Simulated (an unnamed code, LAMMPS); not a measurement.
# Amorphous ZrO2 (84 atoms): where an added charge goes: runs compared

Aim: add and remove one electron in amorphous ZrO2 (84 atoms), with atoms held and relaxed, and read trapping energy and localisation.

Computed with the unnamed code: Kohn-Sham DFT, PBE, PAW (set soft_2), plane waves.

### 1. The cell as built

The cell holds 84 atoms: 28 Zr and 56 O. Cell: a = 10.328 Å, b = 10.328 Å, c = 10.328 Å, α = 90.0°, β = 90.0°, γ = 90.0°. 84 atoms (28 Zr, 56 O) placed at random at 5.2 g/cm³, melted at 5000 K for 10 ps at fixed volume with the Morse and Coulomb pair potential with partial charges (Pedone, Malavasi, Menziani, Cormack and Segre, J. Phys. Chem. B 110, 11780 (2006)). Quenched from 5000 K to 300 K at 50 K/ps and fixed volume, held 5 ps, then minimised at fixed cell.

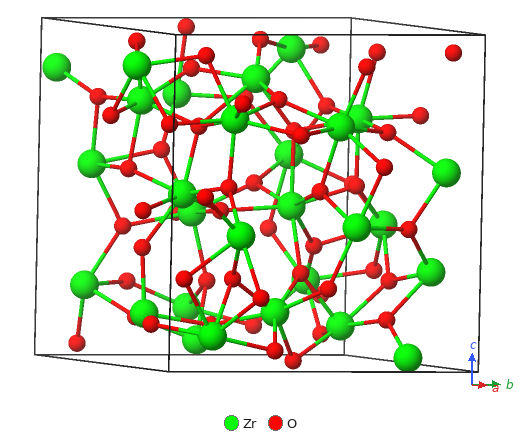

The cell as built. Bonds to atoms that aren't drawn are left out. Some periodic images of atoms are drawn too.

What the set-up can't give: The quench rate of 50 K/ps is many orders above laboratory rates, so the cell is likely richer in defects and strain than a real sample. The network of bonds at the start is that of the classical potential that made the cell, and needn't be the one that DFT or experiment would give. Only the Γ point is sampled, in a cell whose shortest periodic width is 10 Å.

### 2. The reference run

The reference is a single point at the end of the relaxation.

The charged cells start from the geometry of this run, on a uniform background, with spin and a narrow Fermi–Dirac smearing.

Its input, with most atom lines left out:

```yaml
crystal:
  lattice:
    - [10.3283, 0.0, 0.0]
    - [0.0, 10.3283, 0.0]
    - [0.0, 0.0, 10.3283]
  atoms:
    - { symbol: Zr, position: [0.82325, 0.6182, 0.72736] }
    - { symbol: Zr, position: [0.80195, 0.29292, 0.74248] }
    - { symbol: Zr, position: [0.39843, 0.14975, 0.76799] }
    - { symbol: Zr, position: [0.23293, 0.70465, 0.91041] }
    - { symbol: Zr, position: [0.01044, 0.47862, 0.14419] }
    - { symbol: Zr, position: [0.48567, 0.16248, 0.1405] }
    - { symbol: Zr, position: [0.73273, 0.96066, 0.28356] }
    [... atom lines 8 to 84 left out ...]
kpoints:
  mp_grid: { grid: [1, 1, 1] }
hamiltonian:
  xc: pbe
scf:
  occupations: { method: fixed }
output:
  forces: true
  stress: true
  populations: true
  dos:
    method: { smearing: { sigma: 0.15 } }
    de: 0.1
    projected: { site_lists: { O: [O], Zr: [Zr] } }
  eigenvalues: true
  write_density: true
  write_potential: true
  volumetric_format: npy
  elf: true
```

* free energy per atom: -1774.5141 eV/atom
* r.m.s. force component: 0.00816 eV/Å
* pressure: -3.034 GPa

Filled and empty levels are parted by 3.65 eV (at Γ alone); a semilocal functional tends to put such gaps too low. In a disordered cell it changes from sample to sample, and tail or defect levels can set it.

### 3. The runs

Each row is one run, on 4 threads of Intel Xeon 6975P-C (Granite Rapids), shared host. The free energy is the program's total, comparable only between runs with the same functional, potentials and atoms; between charge states it hangs on the program's zero of potential.

| run | atoms | outcome | ionic steps, all passes | free energy (eV) | time | host memory (GiB) |
| --- | --- | --- | --- | --- | --- | --- |
| Single point at the start | 84 | converged | - | -149057.367 | 9.1 s | 1.5 |
| Relaxation | 84 | converged | 8 | -149059.183 | 44 s | 1.5 |
| Single point at the relaxed geometry | 84 | converged | - | -149059.183 | 14 s | 1.6 |
| An extra electron, atoms held | 84 | converged | - | -149046.738 | 29 s | 2.6 |
| An extra electron, atoms relaxed | 84 | converged | 9 | -149047.093 | 1.9 min | 2.6 |
| An extra electron, levels at the relaxed geometry | 84 | converged | - | -149047.093 | 27 s | 2.7 |
| Neutral at the geometry of the electron | 84 | converged | - | -149058.556 | 12 s | 1.6 |
| An extra hole, atoms held | 84 | converged | - | -149067.922 | 48 s | 2.6 |
| An extra hole, atoms relaxed | 84 | converged | 13 | -149068.050 | 3.8 min | 2.6 |
| An extra hole, levels at the relaxed geometry | 84 | converged | - | -149068.050 | 35 s | 2.6 |
| Neutral at the geometry of the hole | 84 | converged | - | -149058.677 | 13 s | 1.6 |

The surroundings of Zr21, which holds the most spin of the extra electron after relaxation, nearest first, numbered as they follow in the input and with coordinates relative to it.

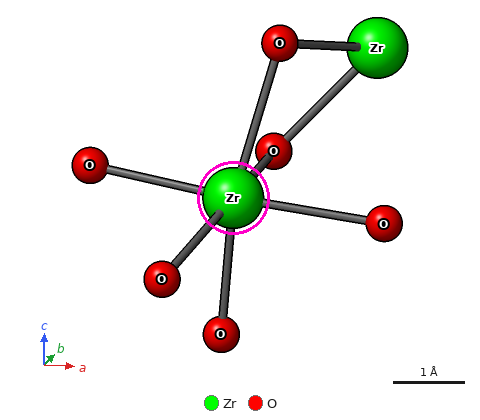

The atoms of the table, within 3.3 Å (arrows a, b, c point along x, y, z); some may hide others; the central atom is ringed.

| atom | x | y | z | distance (Å) | Löwdin charge (e) | moment (μB) |
| --- | --- | --- | --- | --- | --- | --- |
| Zr21 | 0.00 | 0.00 | 0.00 | 0.00 | 1.28 | 0.12 |
| O48 | 0.02 | 2.05 | 0.15 | 2.05 | -0.63 | 0.01 |
| O71 | -0.21 | 0.13 | -2.05 | 2.07 | -0.67 | 0.01 |
| O38 | -2.08 | -0.08 | 0.34 | 2.11 | -0.66 | 0.00 |
| O75 | 2.15 | 0.24 | -0.28 | 2.18 | -0.70 | 0.00 |
| O61 | -0.44 | -2.14 | -0.67 | 2.28 | -0.63 | 0.02 |
| O65 | 0.55 | 0.49 | 2.18 | 2.30 | -0.68 | 0.00 |
| Zr27 | 1.45 | 2.37 | 1.69 | 3.25 | 1.43 | 0.01 |

Local excerpt of 11 atoms (numbers count through the whole input) about O63, which holds the most spin of the extra hole after relaxation; x, y, z are measured from there.

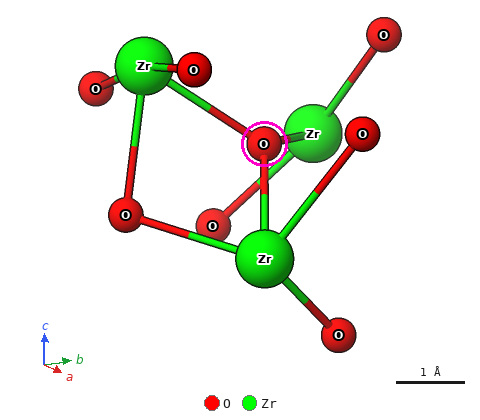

The atoms of the table, within 3.1 Å (arrows a, b, c point along x, y, z); some may hide others; the central atom is ringed.

| atom | x | y | z | distance (Å) | Löwdin charge (e) | moment (μB) |
| --- | --- | --- | --- | --- | --- | --- |
| O63 | 0.00 | 0.00 | 0.00 | 0.00 | -0.55 | 0.47 |
| Zr8 | 1.56 | -0.88 | -1.27 | 2.20 | 1.49 | 0.00 |
| Zr4 | -1.39 | 1.68 | -0.39 | 2.21 | 1.47 | -0.01 |
| Zr24 | -0.67 | -1.71 | 1.24 | 2.21 | 1.45 | 0.00 |
| O39 | -0.27 | -2.20 | -0.90 | 2.39 | -0.72 | 0.12 |
| O45 | 2.42 | 0.24 | 0.73 | 2.54 | -0.65 | 0.11 |
| O53 | -0.21 | 2.15 | 1.38 | 2.56 | -0.69 | 0.09 |
| O47 | -2.11 | 0.43 | -1.84 | 2.84 | -0.66 | 0.05 |
| O69 | -2.55 | -1.40 | 0.38 | 2.94 | -0.66 | 0.01 |
| O61 | 1.44 | 0.51 | -2.64 | 3.06 | -0.65 | 0.01 |
| O84 | 1.41 | -2.09 | 1.75 | 3.07 | -0.67 | 0.00 |

### 4. Energies and spread of the extra charge

Energies are differences within one cell and functional; the shift is the gain plus the neutral cell's energy at the new geometry, that is how much cheaper the vertical process becomes there. The spread is the participation number of the site moments (1/Σw², over the spin inside atomic spheres), with the atom that holds the largest share and the spin that the spheres hold in all.

| carrier | charged less neutral, atoms held (eV) | gain on relaxing (eV) | neutral cell at that geometry, less the reference (eV) | shift of the vertical energy (eV) | spread, atoms held | spread, relaxed |
| --- | --- | --- | --- | --- | --- | --- |
| electron | 12.445 | 0.355 | 0.627 | 0.982 | 20; Zr21 13 % of 0.42 μB | 6; Zr21 33 % of 0.37 μB |
| hole | -8.739 | 0.128 | 0.506 | 0.634 | 26; O63 10 % of 1.00 μB | 4; O63 47 % of 0.99 μB |

### 5. Findings

The extra electron gains 0.35 eV as the atoms relax, and its spin goes from about 20 to 6 atoms: the atoms trap it, with the largest share on Zr21. With the atoms held, the spheres hold only 0.42 of the 1.00 μB, so the spread is read from a small part of the spin. The extra hole gains 0.13 eV as the atoms relax, and its spin goes from about 26 to 4 atoms: the atoms trap it, with the largest share on O63. The O63–O45 distance goes from 2.68 to 2.54 Å. Adding the two vertical energies gives 3.71 eV, against a gap of 3.65 eV in the neutral cell. The zero of the potential cancels in this sum; the excess isn't taken apart here: charging of a small cell, filling of bands on a coarse mesh and the attraction to the background can all enter.

Caveats: Single energies of charged cells hang on the program's zero of potential. In the spin-polarised runs the search for a state of lower energy was switched off. No distortion was seeded, so a trapped state behind a barrier can't be found. Local and semilocal functionals favour spread-out charges, so trapping can be missed. The stress is far from hydrostatic: its diagonal is -5.0, -2.4, -1.6 GPa, compression counted positive. The pressure of -3.0 GPa says that the cell would shrink at this level of theory. Charged cells carry a uniform background, with no correction for images.

The DFT runs together took 9.6 min of wall time.

[Logs are printed without paths, hosts, clocks, repeated set-up lines and the standing remarks that a program may print on its own settings, such as how far it seeks lower states.]

[Hosts, paths, dates, database ids (printed as entryN), source tags and the programs' standing remarks are cut or masked in the printed files.]
